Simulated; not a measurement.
# Band structure of CsHgF₃

CsHgF₃, cubic, space group Pm3̄m (No. 221), with a = 4.570 Å. These bands were calculated with the LDA functional and spin–orbit coupling (a plane-wave cutoff of 420 eV and 4 × 4 × 4 k-points). Dots are the computed points. Zero is the top of the valence band.

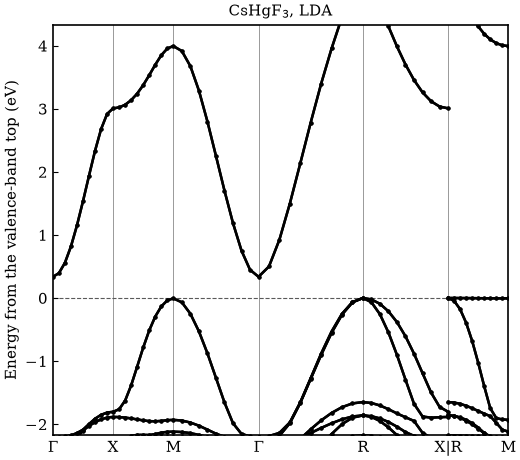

On the lines shown, the highest filled state is at R, the lowest empty one at Γ. The gap between them is 0.34 eV and indirect; the smallest vertical gap is 2.54 eV, at Γ. Another maximum, at M, lies only 6 meV lower. Gaps from LDA tend to fall short of measured ones, often by a third or more.

| point | highest filled (eV) | lowest empty (eV) | difference (eV) |
| --- | --- | --- | --- |
| Γ | −2.20 | 0.34 | 2.54 |
| X | −1.80 | 3.01 | 4.81 |
| M | −0.01 | 3.99 | 4.00 |
| R | 0.00 | 5.28 | 5.28 |

Some of these levels lie outside the frame of the plot.

The run (SCF and bands, LDA, spin-orbit, CsHgF3, 5 atoms, k-mesh 4×4×4, cutoff 420 eV) took 19 s on 4 threads of Arm Neoverse V1, shared host.
